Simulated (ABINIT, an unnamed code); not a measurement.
## CsI (Pm-3m): G0W0 on several meshes in ABINIT

How does the mesh move the gap of CsI (Pm-3m)?

Calculated with ABINIT 10.8.3; PBE and many-body steps on it, plane waves.

### Step 1. The starting structure

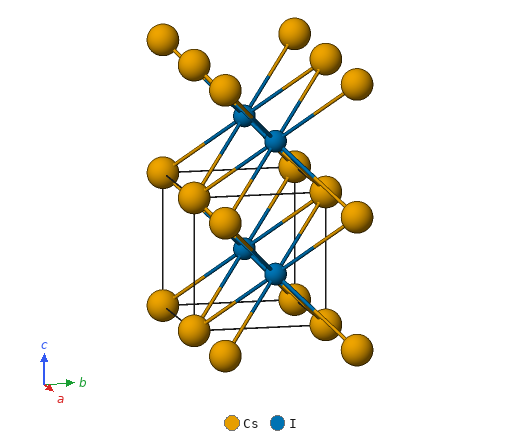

Start, viewed slightly off an axis; caesium orange, iodine blue. 2×1×2 cells are drawn. Some periodic images of atoms are drawn too.

As a file:

```cif
data_structure
_symmetry_space_group_name_H-M 'P 1'
_symmetry_Int_Tables_number 1
_cell_length_a 4.5667
_cell_length_b 4.5667
_cell_length_c 4.5667
_cell_angle_alpha 90.000
_cell_angle_beta 90.000
_cell_angle_gamma 90.000
_cell_volume 95.24
loop_
_atom_site_label
_atom_site_type_symbol
_atom_site_fract_x
_atom_site_fract_y
_atom_site_fract_z
_atom_site_occupancy
Cs1 Cs 0.00000 0.00000 0.00000 1
I2 I 0.50000 0.50000 0.50000 1
```

The cell and positions come from the Crystallography Open Database and are kept as given unless a step says otherwise. Spin-orbit coupling is left out unless a step names it.

### Step 2. Empty states on the mesh, 4×4×4 mesh, 578 bands

This step: ABINIT 10.8.3; DFT, PBE, plane waves, norm-conserving pseudopotentials.

The sums over transitions need many empty states on a uniform mesh; this step solves for them.

run.abi reads:

```
acell 3*1.0 Angstrom
rprim 
  4.566700000000 0.000000000000 0.000000000000
  0.000000000000 4.566700000000 0.000000000000
  0.000000000000 0.000000000000 4.566700000000
ntypat 2
znucl 55 53
natom 2
typat 1 2
xred 
  0.000000000000 0.000000000000 0.000000000000
  0.500000000000 0.500000000000 0.500000000000
pp_dirpath "pseudos"
pseudos "Cs.upf, I.upf"
ecut 31
ngkpt 4 4 4
nshiftk 1
shiftk 0 0 0
kptopt 1
chksymbreak 0
iscf -2
irdden 1
istwfk *1
nband 578
nbdbuf 52
tolwfr 1e-09
nstep 60
prtvol 0
indata_prefix "in"
outdata_prefix "out"
tmpdata_prefix "tmp"
```

Command:

```
> OMP_NUM_THREADS=1 mpirun -n 4 abinit run.abi > log
```

Numbers of over 12 decimals in the logs are rounded to 6 here.

Log:

```text
.Version 10.8.3 of ABINIT. v10.8.2 released Aug 2026.

 Symmetries : space group Pm -3 m (#221); Bravais cP (primitive cubic)
[... echo of the input left out ...]
== DATASET  1 ==================================================================
-   mpi_nproc: 4, omp_nthreads: 1 (-1 if OMP is not activated)

--- !DatasetInfo
iteration_state: {dtset: 1, }
dimensions: {natom: 2, nkpt: 10, mband: 578, nsppol: 1, nspinor: 1, nspden: 1, mpw: 5400, }
cutoff_energies: {ecut:  31.0, pawecutdg:  -1.0, }
[...]
6.66488    6.66488    6.68612    6.68612    6.68616    6.72600    6.74883    6.74923
   6.75013    6.75650    6.75697    6.75849    6.75982    6.76420    6.77523    6.77687
   6.77807    6.78711
 prteigrs : prtvol=0 or 1, do not print more k-points.

== END DATASET(S) ==============================================================
================================================================================

 -outvars: echo values of variables after computation  --------
            nband         578
             nkpt          10
          spgroup         221
 [... the other variables as echoed above ...]

 Calculation completed.
```

Elapsed: 14 min, on 4 MPI ranks of Arm Neoverse V1, shared host; peak memory 0.8 GiB; 58 min of CPU time.

Numbers from this step:

* gap: 3.883 eV
* k of the valence top: 0.5, 0.5, 0
* k of the conduction bottom: 0, 0, 0
* least direct gap: 3.969 eV
* k points computed: 10
* lowest point of the top converged band, above the valence top: 170.3732 eV

On this mesh the gap is 3.883 eV.

The density comes from a self-consistent run that is not shown.

### Step 3. Screening, 4×4×4 mesh, 219 bands, screening to 212.2 eV

The RPA dielectric matrix is built and inverted for each q.

This step: RPA screening on PBE, plane waves, norm-conserving pseudopotentials.

Changes to run.abi since step 2:

```diff
@@ -20,10 +20,11 @@
 chksymbreak 0
-iscf -2
-irdden 1
 istwfk *1
-nband 578
-nbdbuf 52
-tolwfr 1e-09
-nstep 60
-prtvol 0
+occopt 1
+irdwfk 1
+optdriver 3
+nband 219
+ecuteps 7.8
+inclvkb 2
+awtr 1
+symchi 1
 indata_prefix "in"
```

Log:

```text
.Version 10.8.3 of ABINIT. v10.8.2 released Aug 2026.

 Symmetries : space group Pm -3 m (#221); Bravais cP (primitive cubic)
[... echo of the input left out ...]
== DATASET  1 ==================================================================
-   mpi_nproc: 4, omp_nthreads: 1 (-1 if OMP is not activated)

--- !DatasetInfo
iteration_state: {dtset: 1, }
dimensions: {natom: 2, nkpt: 10, mband: 219, nsppol: 1, nspinor: 1, nspden: 1, mpw: 5400, }
cutoff_energies: {ecut:  31.0, pawecutdg:  -1.0, }
electrons: {nelect:   1.60000000E+01, charge:   0.00000000E+00, occopt:   1.00000000E+00, tsmear:   1.00000000E-02, }

 SCREENING: Calculation of the susceptibility and dielectric matrices

 Based on a program developped by R.W. Godby, V. Olevano, G. Onida, and L. Reining.
 Incorporated in ABINIT by V. Olevano, G.-M. Rignanese, and M. Torrent.
.Using double precision arithmetic ; gwpc =  8

[... cell and pseudopotentials left out ...]
--------------------------------------------------------------------------------

 ==== K-mesh for the wavefunctions ====
 Number of points in the irreducible wedge :    10
[... list of points left out ...]
 Together with 48 symmetry operations and time-reversal symmetry
 yields    64 points in the full Brillouin Zone.

 ==== Q-mesh for the screening function ====
 Number of points in the irreducible wedge :    10
[... list of points left out ...]
 Together with 48 symmetry operations and time-reversal symmetry
 yields    64 points in the full Brillouin Zone.

 setmesh: FFT mesh size selected  =    36x   36x   36
          total number of points  =        46656

 vcoul_init : cutoff-mode = AUXILIARY_FUNCTION
 q-points for optical limit:   1
     1)      0.000010    0.000020    0.000030

- screening: taking advantage of time-reversal symmetry
- Maximum band index for partially occupied states nbvw = 8
- Remaining bands to be divided among processors   nbcw = 211
- Number of bands treated by each node ~52

 Number of electrons calculated from density =   16.0000; Expected =   16.0000
 average of density, n =  0.024895
 r_s =    2.1245
 omega_plasma =   15.2200 [eV]

 calculating chi0 at frequencies [eV] :
  1    0.000000E+00    0.000000E+00
  2    0.000000E+00    1.521996E+01

--------------------------------------------------------------------------------
  q-point number  1        q = ( 0.000000, 0.000000, 0.000000) [r.l.u.]
--------------------------------------------------------------------------------
[... chi0 elements left out ...]
 For q-point:  0.000010 0.000020 0.000030
  dielectric constant =   3.1232
  dielectric constant without local fields =   3.8027

  Average fulfillment of the sum rule on Im[epsilon] for q-point    1 :     98.23  [%]
[... wings left out ...]
  q-point number  2        q = ( 0.250000, 0.000000, 0.000000) [r.l.u.]
--------------------------------------------------------------------------------
[... chi0 elements left out ...]
  Average fulfillment of the sum rule on Im[epsilon] for q-point    2 :    106.32  [%]

 [... 8 further q-points ...]
```

Elapsed: 4 min, on 4 MPI ranks; peak memory 2.5 GiB; 16 min of CPU time.

This step gave:

```yaml
eps_infinity_with_local_fields_on_this_mesh_along_the_program_s_q_direction: 3.123
the_same_without_local_fields: 3.803
plasma_frequency: 15.22 eV
plane_waves_in_the_screening_matrix: 691
```

Local fields lower ε∞ by 18 %.

### Step 4. 4×4×4

The self-energy is evaluated for the states that the input lists, and the levels follow from it, in one-shot runs by the linearised quasiparticle equation.

This step: G0W0 on PBE, plane waves, norm-conserving pseudopotentials.

Changes to run.abi since step 3:

```diff
@@ -23,8 +23,17 @@
 irdwfk 1
-optdriver 3
+optdriver 4
 nband 219
+gwcalctyp 0
+ecutsigx 31
+symsigma 1
+nkptgw 2
+kptgw 
+  0.5000000000 0.5000000000 0.0000000000
+  0.0000000000 0.0000000000 0.0000000000
+bdgw 
+  6 10
+  6 11
 ecuteps 7.8
-inclvkb 2
-awtr 1
-symchi 1
+irdscr 1
+ppmodel 1
 indata_prefix "in"
```

Log:

```text
.Version 10.8.3 of ABINIT. v10.8.2 released Aug 2026.

 Symmetries : space group Pm -3 m (#221); Bravais cP (primitive cubic)
[... echo of the input left out ...]
== DATASET  1 ==================================================================
-   mpi_nproc: 4, omp_nthreads: 1 (-1 if OMP is not activated)

--- !DatasetInfo
iteration_state: {dtset: 1, }
dimensions: {natom: 2, nkpt: 10, mband: 219, nsppol: 1, nspinor: 1, nspden: 1, mpw: 5400, }
cutoff_energies: {ecut:  31.0, pawecutdg:  -1.0, }
electrons: {nelect:   1.60000000E+01, charge:   0.00000000E+00, occopt:   1.00000000E+00, tsmear:   1.00000000E-02, }

 SIGMA: Calculation of the GW corrections

 Based on a program developped by R.W. Godby, V. Olevano, G. Onida, and L. Reining.
 Incorporated in ABINIT by V. Olevano, G.-M. Rignanese, and M. Torrent.
.Using double precision arithmetic ; gwpc =  8

[... cell and pseudopotentials left out ...]
--------------------------------------------------------------------------------

 ==== K-mesh for the wavefunctions ====
 Number of points in the irreducible wedge :    10
[... list of points left out ...]
 Together with 48 symmetry operations and time-reversal symmetry
 yields    64 points in the full Brillouin Zone.

 ==== Q-mesh for screening function ====
 Number of points in the irreducible wedge :    10
[... list of points left out ...]
 Together with 48 symmetry operations and time-reversal symmetry
 yields    64 points in the full Brillouin Zone.

 vcoul_init : cutoff-mode = AUXILIARY_FUNCTION
 q-points for optical limit:   1
     1)      0.000010    0.000020    0.000030
 setmesh: FFT mesh size selected  =    45x   45x   45
          total number of points  =        91125

 Number of electrons calculated from density =   16.0000; Expected =   16.0000
 average of density, n =  0.024895
 r_s =    2.1245
 omega_plasma =   15.2200 [eV]

 === KS Band Gaps ===
  >>>> For spin  1
   Minimum direct gap =   3.9685 [eV], located at k-point      :   0.0000  0.0000  0.0000
   Fundamental gap    =   3.8826 [eV], Top of valence bands at :   0.5000  0.5000  0.0000
                                       Bottom of conduction at :   0.0000  0.0000  0.0000
 SIGMA fundamental parameters:
 PLASMON POLE MODEL  1
 number of plane-waves for SigmaX                 5257
 number of plane-waves for SigmaC and W            691
 number of plane-waves for wavefunctions          5257
 number of bands                                   219
 number of independent spin polarizations            1
 number of spinorial components                      1
 number of k-points in IBZ                          10
 number of q-points in IBZ                          10
 number of symmetry operations                      48
 number of k-points in BZ                           64
 number of q-points in BZ                           64
 number of frequencies for dSigma/dE                 9
 frequency step for dSigma/dE [eV]                0.25
 number of omega for Sigma on real axis              0
 max omega for Sigma on real axis  [eV]           0.00
 zcut for avoiding poles [eV]                     0.10

 EPSILON^-1 parameters (SCR file):
 dimension of the eps^-1 matrix on file            691
 dimension of the eps^-1 matrix used               691
 number of plane-waves for wavefunctions          5257
 number of bands                                   219
 number of q-points in IBZ                          10
 number of frequencies                               2
 number of real frequencies                          1
 number of imag frequencies                          1

 matrix elements of self-energy operator (all in [eV])

 Perturbative Calculation

--- !SelfEnergy_ee
iteration_state: {dtset: 1, }
kpoint     : [   0.500,    0.500,    0.000, ]
spin       : 1
KS_gap     :    4.255
QP_gap     :    6.080
Delta_QP_KS:    1.825
data: !SigmaeeData |
     Band     E0 <VxcDFT>   SigX SigC(E0)      Z dSigC/dE  Sig(E)    E-E0       E
        6   0.521 -10.693 -14.016   1.471   0.796  -0.256 -12.167  -1.475  -0.954
        7   0.521 -10.693 -14.016   1.471   0.796  -0.256 -12.167  -1.475  -0.954
        8   1.377 -11.175 -14.175   1.299   0.800  -0.249 -12.536  -1.361   0.016
        9   5.632  -6.875  -3.183  -3.141   0.841  -0.189  -6.411   0.464   6.095
       10   6.310  -7.494  -3.617  -3.178   0.838  -0.193  -6.909   0.586   6.896

--- !SelfEnergy_ee
iteration_state: {dtset: 1, }
kpoint     : [   0.000,    0.000,    0.000, ]
spin       : 1
KS_gap     :    3.968
QP_gap     :    5.769
Delta_QP_KS:    1.801
data: !SigmaeeData |
     Band     E0 <VxcDFT>   SigX SigC(E0)      Z dSigC/dE  Sig(E)    E-E0       E
        6   1.291 -11.162 -14.184   1.307   0.801  -0.249 -12.535  -1.373  -0.083
        7   1.291 -11.162 -14.184   1.307   0.801  -0.249 -12.535  -1.373  -0.083
        8   1.291 -11.162 -14.184   1.307   0.801  -0.249 -12.535  -1.373  -0.083
        9   5.259  -6.867  -3.168  -3.193   0.844  -0.185  -6.440   0.427   5.687
       10   5.570  -6.929  -3.251  -3.095   0.840  -0.191  -6.439   0.490   6.060
       11   5.570  -6.929  -3.251  -3.095   0.840  -0.191  -6.439   0.490   6.060

== END DATASET(S) ==============================================================
================================================================================

 -outvars: echo values of variables after computation  --------
           etotal      0.0000000000E+00
            nband         219
             nkpt          10
          spgroup         221
 [... the other variables as echoed above ...]

 Calculation completed.
```

Wall time 3 min (4 MPI ranks); peak memory 3.4 GiB.

This step gave:

| Item | Value |
| --- | --- |
| G0W0 gap on the points computed | 5.671 eV |
| starting gap on the mesh | 3.883 eV |
| k of the valence top | 0.5, 0.5, 0 |
| k of the conduction bottom | 0, 0, 0 |
| Z at the valence top | 0.8 |
| Z at the conduction bottom | 0.844 |
| least direct G0W0 gap on the computed points | 5.770 eV |

The gap on the mesh goes from 3.88 eV to 5.67 eV, a correction of +1.79 eV.

### Step 5. Empty states on the mesh, 6×6×6 mesh, 239 bands

This step: DFT, PBE, plane waves, norm-conserving pseudopotentials.

Changes to run.abi since step 4:

```diff
@@ -15,3 +15,3 @@
 ecut 31
-ngkpt 4 4 4
+ngkpt 6 6 6
 nshiftk 1
@@ -20,20 +20,10 @@
 chksymbreak 0
+iscf -2
+irdden 1
 istwfk *1
-occopt 1
-irdwfk 1
-optdriver 4
-nband 219
-gwcalctyp 0
-ecutsigx 31
-symsigma 1
-nkptgw 2
-kptgw 
-  0.5000000000 0.5000000000 0.0000000000
-  0.0000000000 0.0000000000 0.0000000000
-bdgw 
-  6 10
-  6 11
-ecuteps 7.8
-irdscr 1
-ppmodel 1
+nband 239
+nbdbuf 20
+tolwfr 1e-09
+nstep 60
+prtvol 0
 indata_prefix "in"
```

Log:

```text
.Version 10.8.3 of ABINIT. v10.8.2 released Aug 2026.

 Symmetries : space group Pm -3 m (#221); Bravais cP (primitive cubic)
[... echo of the input left out ...]
== DATASET  1 ==================================================================
-   mpi_nproc: 4, omp_nthreads: 1 (-1 if OMP is not activated)

--- !DatasetInfo
iteration_state: {dtset: 1, }
dimensions: {natom: 2, nkpt: 20, mband: 239, nsppol: 1, nspinor: 1, nspden: 1, mpw: 5400, }
cutoff_energies: {ecut:  31.0, pawecutdg:  -1.0, }
[...]
3.39934    3.40185    3.40185    3.40251    3.40251    3.40251    3.41005    3.41005
   3.41005    3.41186    3.48796    3.50406    3.50406    3.50406    3.56751    3.56761
   3.56787    3.57381    3.57413    3.58739    3.58780    3.58837    3.61659
 prteigrs : prtvol=0 or 1, do not print more k-points.

== END DATASET(S) ==============================================================
================================================================================

 -outvars: echo values of variables after computation  --------
            nband         239
             nkpt          20
          spgroup         221
 [... the other variables as echoed above ...]

 Calculation completed.
```

Wall time 5.1 min (4 MPI ranks); peak memory 0.72 GiB; 21 min of CPU time.

This step gave:

```
gap                                                           : 3.883 eV
k of the valence top                                          : 0.5, 0.5, 0
k of the conduction bottom                                    : 0, 0, 0
least direct gap                                              : 3.969 eV
k points computed                                             : 20
lowest point of the top converged band, above the valence top : 90.7331 eV
```

On this mesh the gap is 3.883 eV.

(Continued in part 2 of 2.)

[Paths, hosts, dates, memory and timing lines, banners, echoed tables and standing remarks are left out of the program output.]

[Logs are printed without paths, hosts, clocks, repeated set-up lines and the standing remarks that a program may print on its own settings, such as how far it seeks lower states.]

[Runs of the session that timed out or met a known fault of the program may be left out.]

[Hosts, paths, dates, database ids (printed as entryN), source tags and the programs' standing remarks are cut or masked in the printed files.]

[G0W0 gaps are taken among the corrected bands and points alone; a level outside them can change the order at an edge.]

[Where the unnamed code stands beside ABINIT at settings called matched, ABINIT's density can come from a denser mesh and the files from another edition; pairs whose starting gaps differed by over 0.03 eV were left out, so agreement reads better than it is.]
